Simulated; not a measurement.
# Heat capacity of Ca from its phonons

Calcium (Ca) in the cubic space group Fm3̄m, with a = 5.524 Å. The phonons behind the curve were computed with PBE from force constants that density-functional perturbation theory gave on 4 × 4 × 4 wavevectors (a plane-wave cutoff of 420 eV and 16 × 16 × 16 k-points), at the computed lattice constants.

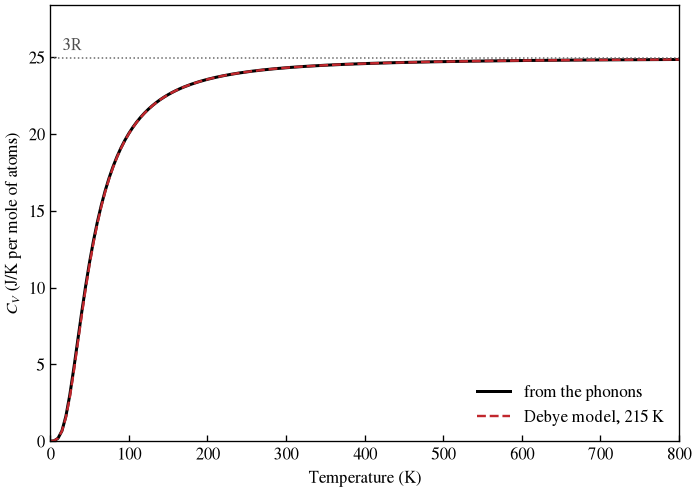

At 300 K the heat capacity is 24.3 J/K per mole of atoms, 97 % of the classical 3R = 24.9. It passes half of the classical value at 53 K. The highest phonon frequency is 165 cm⁻¹, which corresponds to 237 K: far below that temperature the stiffest modes are hardly excited. The dashed line is a Debye model with 215 K, taken from the second moment of the spectrum. It departs most near 35 K, where it is 0.2 J/K lower than the sum over the computed modes. The calculation is harmonic and at constant volume, so a measured heat capacity at constant pressure lies somewhat higher at high temperature.

The run (DFPT phonons, PBE, Ca, 1 atom, k-mesh 16×16×16, cutoff 420 eV, q-mesh 4×4×4) took 2.1 min on 4 threads of Arm Neoverse V2, shared host.
